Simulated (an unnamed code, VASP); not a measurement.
# SiC: VASP beside the unnamed code

One calculation is typed for both programs; each brings its own data sets and cutoff. How far apart do they land? The cell comes out of the VASP series on this material, whose earlier steps may have relaxed, scaled or displaced it; both programs get it as it stands.

Main program and level: unnamed code; plane waves, with VASP 6.6.1 beside it; band structure at LDA, spin-orbit coupling, single point at LDA, spin-orbit coupling and band structure at LDA.

## (1) Starting point

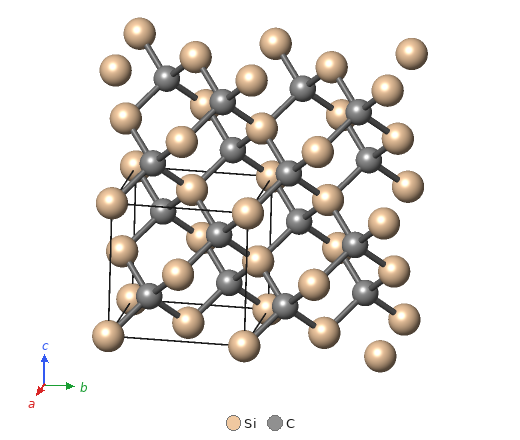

The starting structure, seen slightly off an axis (silicon light orange, carbon grey). 1×2×2 cells are drawn. This picture shows the conventional cell, with its axes. Bonds to atoms that aren't drawn are left out. Some periodic images of atoms are drawn too.

## (2) the unnamed code: band structure, LDA, spin-orbit coupling

The unnamed code runs on its fully relativistic PAW (standard-fr) files.

Levels along a path test the potential and the projectors away from the mesh points.

Contents of input.yaml:

```yaml
crystal:
  lattice:
    - [0.0, 2.179, 2.179]
    - [2.179, 0.0, 2.179]
    - [2.179, 2.179, 0.0]
  atoms:
    - { symbol: Si, position: [0.0, 0.0, 0.0] }
    - { symbol: C, position: [0.25, 0.25, 0.25] }
hamiltonian:
  xc: lda
  pseudopotentials: { kind: paw_fr }
magnetization:
  noncollinear: true
  spin_orbit: true
kpoints:
  mp_grid: { grid: [10, 10, 10] }
  band_path:
    path:
      - [0.0, 0.0, 0.0]
      - [0.16667, 0.0, 0.16667]
      - [0.33333, 0.0, 0.33333]
      - [0.5, 0.0, 0.5]
      - [0.5, 0.08333, 0.58333]
      - [0.5, 0.18333, 0.68333]
      - [0.5, 0.25, 0.75]
      - [0.45, 0.3, 0.75]
      - [0.40833, 0.34167, 0.75]
      - [0.35, 0.35, 0.7]
      - [0.225, 0.225, 0.45]
      - [0.075, 0.075, 0.15]
      - [0.03333, 0.03333, 0.03333]
      - [0.23333, 0.23333, 0.23333]
      - [0.4, 0.4, 0.4]
      - [0.51667, 0.46667, 0.51667]
      - [0.55833, 0.38333, 0.55833]
      - [0.60833, 0.28333, 0.60833]
      - [0.60833, 0.25, 0.64167]
      - [0.55833, 0.25, 0.69167]
      - [0.51667, 0.25, 0.73333]
      - [0.5, 0.3, 0.7]
      - [0.5, 0.38333, 0.61667]
      - [0.5, 0.48333, 0.51667]
      - [0.475, 0.475, 0.55]
      - [0.425, 0.425, 0.65]
      - [0.38333, 0.38333, 0.73333]
      - [0.59167, 0.18333, 0.59167]
      - [0.55, 0.1, 0.55]
      - [0.5, 0.0, 0.5]
    npoints: 1
scf:
  occupations: { method: gaussian, width: 0.02 }
  n_extra_bands: 14
output:
  forces: true
  stress: true
  eigenvalues: true
  write_density: true
  write_potential: true
  elf: true
  volumetric_format: npy
```

Launch:

```sh
$ dft run input.yaml --threads 2 --pin off --max-ram 4608MiB --backend cpu --events-out ev --progress --plain --runs-dir out
```

Numbers of over 12 decimals in the logs are rounded to 6 here.

The log of the run:

```text
scf.n_extra_bands = 14 over 8 filled bands (N_el = 8.0): the run solves 22 bands
Engine: dft, aarch64-unknown-linux-gnu
Pseudopotentials: kind: paw_fr
Pseudopotential: Si, paw_fr, valence charge 4, recommended cutoff 420 eV (normal), Si.paw#standard-fr
Pseudopotential: C, paw_fr, valence charge 4, recommended cutoff 420 eV (normal), C.paw#standard-fr
Functional definition: SPW92
  exchange = slater_x
  correlation = pw_c
non-collinear run that drives no moment, with spin-orbit: no starting moment large enough to seed its density (crystal.atoms[].spin), no starting occupations that ask for one, no magnetisation constraint and no magnetic field, so the semilocal B_xc is pinned to zero
Crystal: 2 atoms, lattice volume = 20.692 Å³
Basis set: ecut = 420 eV, 411 PW (Γ)
Bands: 22, of which v1, the nominal top of the filled ones, is band 8 counted from 1 (7 counted from 0)
Symmetry: 24 space group operations + 24 with time reversal
Magnetic group: BNS 216.75 (UNI 1577), of the structure as read, at distance tolerance 2.7e-5 Å
k-points: 47 of 1000 (time reversal used)
Projection manifold: j_resolved (fully-relativistic pseudo-atomic orbitals)
Non-local potential: Si, projectors of the file, l = 0: 2, l = 1: 4, l = 2: 4
Non-local potential: C, projectors of the file, l = 0: 2, l = 1: 4, l = 2: 2
PAW form: soft (Blöchl's): semilocal exchange-correlation on the pseudo side does not see the compensation charge
PAW frozen core: Si, regenerated for the run's functional, and the local potential with it (the file was generated under x = pbe(κ = 0.804, μ = 0.219515), c = pbe(β = 0.066725))
PAW frozen core: C, regenerated for the run's functional, and the local potential with it (the file was generated under x = pbe(κ = 0.804, μ = 0.219515), c = pbe(β = 0.066725))
PAW one-centre angular grid: Si, 110 points (default); XC on 64 Gauss nodes
PAW one-centre angular grid: C, 110 points (default); XC on 64 Gauss nodes
Initial density: superposition of atomic densities (chi_scale 0.1, normalization cell, long waves kept (reshape's long-wave potential 0.00 eV rms))
Initial wavefunctions: pseudopotential atomic-orbital guess
Functional: x = slater, c = lda
SCF iter   1: F=—  HF=-853.698965 eV  |F-HF|=—  |Δ(HF+E_count)|=         —  Δρ=1.39e-1  dr2=4.81e0  dr2_m=0.00e0 (ungated)  ethr=3.10e-3  |M|=0.00e0 ∫|m|=0.00e0 μB  |m|>n=0.0e0 m-floor=0.0e0 τ_xc=0.0e0  β_m=0.30  ⟨swp⟩=5.3  Hψ=7401  notcnv=0  defer=152
preconditioner: auto → none  [insulator: Δε(μ)=3.306 eV  Ē_g=18.227 eV  σ=0.020 eV  W_gap=1.00  n_scr=0 (ndim 8)  ℏωp=23.1 eV  f_vac=0.000  D(μ)=0.00/eV (n_scr^D=0)  ε∞_Penn≈2.6]
SCF iter   2: F=—  HF=-852.345994 eV  |F-HF|=—  |Δ(HF+E_count)|=    1.35e0  Δρ=5.19e-2  dr2=5.38e-1  dr2_m=0.00e0 (ungated)  ethr=3.10e-3  |M|=0.00e0 ∫|m|=0.00e0 μB  |m|>n=0.0e0 m-floor=0.0e0 τ_xc=0.0e0  β_m=0.37  ⟨swp⟩=2.3  Hψ=2077  notcnv=0  defer=346
SCF iter   3: F=—  HF=-852.206731 eV  |F-HF|=—  |Δ(HF+E_count)|=   1.39e-1  Δρ=2.23e-2  dr2=5.33e-2  dr2_m=0.00e0 (ungated)  ethr=3.10e-3  |M|=0.00e0 ∫|m|=0.00e0 μB  |m|>n=0.0e0 m-floor=0.0e0 τ_xc=0.0e0  β_m=0.58  ⟨swp⟩=2.2  Hψ=1324  notcnv=0  defer=346
SCF iter   4: F=—  HF=-852.197063 eV  |F-HF|=—  |Δ(HF+E_count)|=   9.67e-3  Δρ=1.69e-3  dr2=2.88e-4  dr2_m=0.00e0 (ungated)  ethr=6.67e-4  |M|=0.00e0 ∫|m|=0.00e0 μB  |m|>n=0.0e0 m-floor=0.0e0 τ_xc=0.0e0  β_m=0.78  ⟨swp⟩=2.7  Hψ=1365  notcnv=0  defer=346
SCF iter   5: F=—  HF=-852.197097 eV  |F-HF|=—  |Δ(HF+E_count)|=   3.37e-5  Δρ=1.70e-4  dr2=1.99e-6  dr2_m=0.00e0 (ungated)  ethr=3.60e-6  |M|=0.00e0 ∫|m|=0.00e0 μB  |m|>n=0.0e0 m-floor=0.0e0 τ_xc=0.0e0  β_m=0.78  ⟨swp⟩=2.3  Hψ=1082  notcnv=0  defer=346
SCF iter   6: F=—  HF=-852.197099 eV  |F-HF|=—  |Δ(HF+E_count)|=   2.50e-6  Δρ=3.28e-5  dr2=5.43e-8  dr2_m=0.00e0 (ungated)  ethr=1.25e-9  |M|=0.00e0 ∫|m|=0.00e0 μB  |m|>n=0.0e0 m-floor=0.0e0 τ_xc=0.0e0  β_m=0.88  ⟨swp⟩=14.6  Hψ=8023  notcnv=0
SCF iter   7: F=-852.197099 eV  HF=-852.197099 eV  |F-HF|=3.91e-11  |Δ(HF+E_count)|=   5.23e-8  Δρ=7.24e-7  dr2=5.69e-11  dr2_m=0.00e0 (ungated)  ethr=6.79e-10  |M|=0.00e0 ∫|m|=0.00e0 μB  |m|>n=0.0e0 m-floor=0.0e0 τ_xc=0.0e0  ⟨swp⟩=5.3  Hψ=3450  notcnv=0
SCF 1 converged in 7 iterations: F = -852.197099 eV  dr2 = 5.69e-11
  greatest PAW one-centre occupation: 0.637 electrons in one spin orbital (limit 2), on the C atom at site 1 (counted from 0), in its partial waves of l = 0
NSCF: frozen V_eff on 30 k-points
SCF converged after 7 iterations
Magnetization: |M| = 0.0000 μB,  M = (+0.0000, +0.0000, +0.0000) μB
Absolute magnetization: 0.0000 μB (∫|m|)
  site 0: m = (+0.0000, +0.0000, +0.0000) μB, |m| = 0.0000 μB  (R = 0.78 Å)
  site 1: m = (+0.0000, +0.0000, +0.0000) μB, |m| = 0.0000 μB  (R = 0.78 Å)
Free energy (F): -852.197099 eV
Harris-Foulkes:  -852.197099 eV  (|F-HF|=3.91e-11)
Internal energy: -852.197099 eV  (E = F + TS)
E sigma→0 (E₀):  -852.197099 eV
Fermi energy:    9.904877 eV
--- Per-component energies (eV) ---
  E_band       = 27.043465
  E_kinetic    = 135.700037
  E_local      = -106.258511  (includes V_loc(G=0)·N_el)
  E_nonlocal   = 53.914148
  E_hartree    = 31.770492
  E_xc         = -104.700681
  E_vxc        = -109.364044  (∫ρ·V_xc dr)
  E_paw        = -577.986064  (= ΣΔE_a)
  E_vpaw       = -10.489097  (= ΣTr[D̂ρ^β])
  E_aug_tail   = 0.000012  (compensation charges beyond the density's cutoff)
  E_ewald      = -284.783780
  E_core_change = 0.147248  (= ΣΔE_core)
  E_smearing   = -0.000000  (= −TS)
  E_closure    = 0.000000  (closes the sum)
  Σ components = -852.197099   (vs F -852.197099, Δ=0.00e0)
--- Forces (eV/Å), atoms counted from 1 ---
  atom   1  Si     0.00000000    -0.00000000     0.00000000
  atom   2  C     -0.00000000     0.00000000    -0.00000000
  max |Σ_I F_I| component: 9.25e-17 eV/Å
--- Stress (GPa, compression-positive) ---
       -4.424753      -0.000000      -0.000000
       -0.000000      -4.424753       0.000000
        0.000000       0.000000      -4.424753
  P = ⅓ Tr σ = -4.4248 GPa (-44.248 kbar)
--- Band table (eV; the first three rows and the last of 47) ---
  k-point 0: bands = [... 4 lower, 9.2488, 9.2488, 9.2488, 9.2488, 15.5111, 15.5111, 16.3999, 16.3999, ... 10 higher]
  k-point 1: bands = [... 4 lower, 9.1042, 9.1042, 9.1148, 9.1149, 15.7286, 15.7286, 16.6582, 16.6582, ... 10 higher]
  k-point 2: bands = [... 4 lower, 8.7950, 8.7950, 8.8077, 8.8078, 15.3975, 15.3975, 17.0261, 17.0261, ... 10 higher]
  k-point 46: bands = [... 4 lower, 4.4207, 4.4232, 4.6429, 4.6590, 13.8652, 13.8673, 17.1701, 17.1717, ... 10 higher]
```

The job ended after 3.7 s (2 threads of Arm Neoverse V2, shared host; peak memory 0.34 GiB).

## (3) VASP: band structure, LDA, spin-orbit coupling

The same cell, functional (in two slightly different forms), mesh and smearing now go to VASP, with its own data sets and cutoff.

Lines of VASP's logs that name or quote its potential files are left out.

Contents of INCAR:

```
SYSTEM = SiC
PREC = Accurate
ENCUT = 520
EDIFF = 1E-06
NELM = 100
ISMEAR = 0
SIGMA = 0.02
LREAL = .FALSE.
ALGO = Normal
GGA = CA
LNONCOLLINEAR = .TRUE.
MAGMOM = 0 0 0 0 0 0
NBANDS = 20
GGA_COMPAT = .FALSE.
LASPH = .TRUE.
LSORBIT = .TRUE.
LORBIT = 11
LWAVE = .FALSE.
LCHARG = .FALSE.
KPAR = 4
ISIF = 2
```

Contents of POSCAR:

```
SiC
1.0
    0.0000000000      2.1790000000      2.1790000000
    2.1790000000      0.0000000000      2.1790000000
    2.1790000000      2.1790000000      0.0000000000
Si C
1 1
Direct
    0.0000000000      0.0000000000      0.0000000000
    0.2500000000      0.2500000000      0.2500000000
```

Contents of KPOINTS:

```
Automatic mesh
0
Gamma
10 10 10
0 0 0
```

Contents of KPOINTS_OPT:

```
Line mode
16
Line-mode
Reciprocal
  0.00000000   0.00000000   0.00000000 GAMMA
  0.50000000   0.00000000   0.50000000 X

  0.50000000   0.00000000   0.50000000 X
  0.50000000   0.25000000   0.75000000 W

  0.50000000   0.25000000   0.75000000 W
  0.37500000   0.37500000   0.75000000 K

  0.37500000   0.37500000   0.75000000 K
  0.00000000   0.00000000   0.00000000 GAMMA

  0.00000000   0.00000000   0.00000000 GAMMA
  0.50000000   0.50000000   0.50000000 L

  0.50000000   0.50000000   0.50000000 L
  0.62500000   0.25000000   0.62500000 U

  0.62500000   0.25000000   0.62500000 U
  0.50000000   0.25000000   0.75000000 W

  0.50000000   0.25000000   0.75000000 W
  0.50000000   0.50000000   0.50000000 L

  0.50000000   0.50000000   0.50000000 L
  0.37500000   0.37500000   0.75000000 K

  0.62500000   0.25000000   0.62500000 U
  0.50000000   0.00000000   0.50000000 X
```

Potentials, in the order of the species: Si and C (LDA family, release 64).

Launch:

```sh
$ mpirun -np 4 vasp_ncl
```

The log of the run:

```text
[banner, memory and clock lines left out]
running    4 mpi-ranks, on    1 nodes
 distrk:  each k-point on    1 cores,    4 groups
 distr:  one band on    1 cores,    1 groups

 POSCAR found type information on POSCAR SiC
 POSCAR found :  2 types and       2 ions
 LDA part: xc-table for (Slater(with rela. corr.)+CA(PZ))
 , standard interpolation
 POSCAR, INCAR and KPOINTS ok, starting setup
 FFT: planning ... GRIDC
 FFT: planning ... GRID_SOFT
 FFT: planning ... GRID
 WAVECAR not read
 entering main loop
       N       E                     dE             d eps       ncg     rms          rms(c)
DAV:   1     0.826320993996E+01    0.82632E+01   -0.34380E+03  2928   0.700E+02
DAV:   2    -0.175453664573E+02   -0.25809E+02   -0.23877E+02  3956   0.140E+02
DAV:   3    -0.186653513193E+02   -0.11200E+01   -0.11100E+01  3588   0.237E+01
DAV:   4    -0.186724364166E+02   -0.70851E-02   -0.70833E-02  3416   0.236E+00
DAV:   5    -0.186724862731E+02   -0.49856E-04   -0.49856E-04  3336   0.190E-01    0.906E+00
DAV:   6    -0.167099468418E+02    0.19625E+01   -0.24145E+00  3112   0.131E+01    0.403E+00
DAV:   7    -0.166610552507E+02    0.48892E-01   -0.48622E-01  3468   0.514E+00    0.179E+00
DAV:   8    -0.166398405474E+02    0.21215E-01   -0.29375E-02  3096   0.128E+00    0.279E-01
DAV:   9    -0.166380485249E+02    0.17920E-02   -0.25271E-03  3524   0.451E-01    0.100E-01
DAV:  10    -0.166380996294E+02   -0.51105E-04   -0.49172E-04  3176   0.151E-01    0.654E-02
DAV:  11    -0.166380994531E+02    0.17637E-06   -0.51272E-06  3288   0.199E-02
   1 F= -.16638099E+02 E0= -.16638099E+02  d E =-.184976E-23  mag=    -0.0000     0.0000     0.0000
 Start KPOINTS_OPT (optional k-point list driver)
k-point batch [1-73\160]
       N       E                     dE             ncg
DAV:   1     0.327253772450E+04   -0.14319E+05     2928
DAV:   2     0.148736482890E+04   -0.17852E+04     4084
DAV:   3     0.141339455055E+04   -0.73970E+02     3520
DAV:   4     0.141293666182E+04   -0.45789E+00     3360
DAV:   5     0.141293331731E+04   -0.33445E-02     3352
DAV:   6     0.141293328193E+04   -0.35388E-04     3404
DAV:   7     0.141293328155E+04   -0.37690E-06     2780
[...]
k-point batch [147-160\160]
       N       E                     dE             ncg
DAV:   1     0.210432816228E+05   -0.45710E+04      568
DAV:   2     0.207366667444E+05   -0.30661E+03      780
DAV:   3     0.207267182985E+05   -0.99484E+01      664
DAV:   4     0.207266689354E+05   -0.49363E-01      708
DAV:   5     0.207266685986E+05   -0.33687E-03      672
DAV:   6     0.207266685954E+05   -0.31672E-05      708
DAV:   7     0.207266685954E+05   -0.29377E-07      560
```

OUTCAR, selected parts (step 3):

```text
ion  position               nearest neighbor table
   1  0.000  0.000  0.000-   2 1.89   2 1.89   2 1.89   2 1.89
   2  0.250  0.250  0.250-   1 1.89   1 1.89   1 1.89   1 1.89

  LATTYP: Found a face centered cubic cell.
 ALAT       =     4.3580000000

 Subroutine GETGRP returns: Found 24 space group operations
 (whereof 24 operations were pure point group operations)

The static configuration has the point symmetry T_d .

 Found     73 irreducible k-points:

   k-points           NKPTS =     73   k-points in BZ     NKDIM =     73   number of bands    NBANDS=     20

   dimension x,y,z NGX =    24 NGY =   24 NGZ =   24
   dimension x,y,z NGXF=    48 NGYF=   48 NGZF=   48

   ENCUT  =  520.0 eV  38.22 Ry    6.18 a.u.   5.73  5.73  5.73*2*pi/ulx,y,z

   NELECT =       8.0000    total number of electrons

 k-points in reciprocal lattice and weights: Automatic mesh
   0.00000000  0.00000000  0.00000000       0.001
   0.10000000  0.00000000  0.00000000       0.004
  -0.10000000  0.00000000  0.00000000       0.004
   0.20000000  0.00000000  0.00000000       0.004
  -0.20000000  0.00000000  0.00000000       0.004
   0.30000000  0.00000000  0.00000000       0.004
  -0.30000000  0.00000000  0.00000000       0.004
   0.40000000  0.00000000  0.00000000       0.004
  -0.40000000  0.00000000  0.00000000       0.004
[...]
-0.30000000  0.40000000  0.20000000       0.024
  -0.30000000  0.50000000  0.20000000       0.012

 average (electrostatic) potential at core
       1 -81.9341       2 -49.0269

 E-fermi :   8.1999

 k-point     1 :       0.0000    0.0000    0.0000
  band No.  band energies     occupation
    ...
      4       8.0527      1.00000
      5       8.0673      1.00000
      6       8.0673      1.00000
      7       8.0673      1.00000
      8       8.0673      1.00000
      9      14.3539      0.00000
     10      14.3539      0.00000
     11      15.2101      0.00000
     12      15.2101      0.00000
     13      15.2747      0.00000
    ...

 k-point     2 :       0.1000    0.0000    0.0000
  band No.  band energies     occupation
    ...
      4       7.0641      1.00000
      5       7.9226      1.00000
      6       7.9226      1.00000
      7       7.9333      1.00000
      8       7.9333      1.00000
      9      14.5607      0.00000
     10      14.5607      0.00000
     11      15.4694      0.00000
     12      15.4694      0.00000
     13      15.5164      0.00000
    ...

 k-point     3 :      -0.1000    0.0000    0.0000
  band No.  band energies     occupation
    ...
      4       7.0641      1.00000
      5       7.9226      1.00000
      6       7.9226      1.00000
      7       7.9333      1.00000
      8       7.9333      1.00000
      9      14.5607      0.00000
     10      14.5607      0.00000
     11      15.4694      0.00000
     12      15.4694      0.00000
     13      15.5164      0.00000
    ...

  Total       -0.5245656     -0.5245656     -0.5245656      0.0000000      0.0000000      0.0000000
  in kB      -40.6170814    -40.6170814    -40.6170814      0.0000000      0.0000000      0.0000000
  external PRESSURE =     -40.6170814 kB  Pullay stress =       0.0000000 kB

  energy-cutoff  :      520.00
  volume of cell :       20.69
      direct lattice vectors                 reciprocal lattice vectors
     0.000000000  2.179000000  2.179000000    -0.229463056  0.229463056  0.229463056
     2.179000000  0.000000000  2.179000000     0.229463056 -0.229463056  0.229463056
     2.179000000  2.179000000  0.000000000     0.229463056  0.229463056 -0.229463056

 POSITION                                       TOTAL-FORCE (eV/Angst)
 -----------------------------------------------------------------------------------
      0.00000      0.00000      0.00000        -0.000000     -0.000000     -0.000000
      1.08950      1.08950      1.08950         0.000000      0.000000      0.000000
 -----------------------------------------------------------------------------------
    total drift:                                0.000000      0.000000      0.000000

  FREE ENERGIE OF THE ION-ELECTRON SYSTEM (eV)
  ---------------------------------------------------
  free  energy   TOTEN  =       -16.6380994531 eV

  energy  without entropy=      -16.6380994531  energy(sigma->0) =      -16.63809945

 Spin-Orbit-Coupling matrix elements
 Ion:    1  E_soc:     -0.0002907
 Ion:    2  E_soc:     -0.0000182

 total charge
# of ion       s       p       d       tot
------------------------------------------
    1        0.713   0.983   0.000   1.696
    2        0.828   1.710   0.000   2.538
--------------------------------------------------
tot          1.541   2.692   0.000   4.233

 magnetization (x)
# of ion       s       p       d       tot
------------------------------------------
    1        0.000   0.000   0.000   0.000
    2        0.000   0.000   0.000   0.000
--------------------------------------------------
tot          0.000   0.000   0.000   0.000

 magnetization (y)
# of ion       s       p       d       tot
------------------------------------------
    1        0.000   0.000   0.000   0.000
    2        0.000   0.000   0.000   0.000
--------------------------------------------------
tot          0.000   0.000   0.000   0.000

 magnetization (z)
# of ion       s       p       d       tot
------------------------------------------
    1        0.000   0.000   0.000   0.000
    2        0.000   0.000   0.000   0.000
--------------------------------------------------
tot          0.000   0.000   0.000   0.000

[... 3 further parts left out ...]
```

The run ends at a pressure of -4.06 GPa.

[end of part 1 of 2]

[Lines on the potential files, build, host, timing and source positions are cut from VASP's logs without a mark.]

[Logs are printed without paths, hosts, clocks, repeated set-up lines and the standing remarks that a program may print on its own settings, such as how far it seeks lower states.]

[Hosts, paths, dates, database ids (printed as entryN), source tags and the programs' standing remarks are cut or masked in the printed files.]
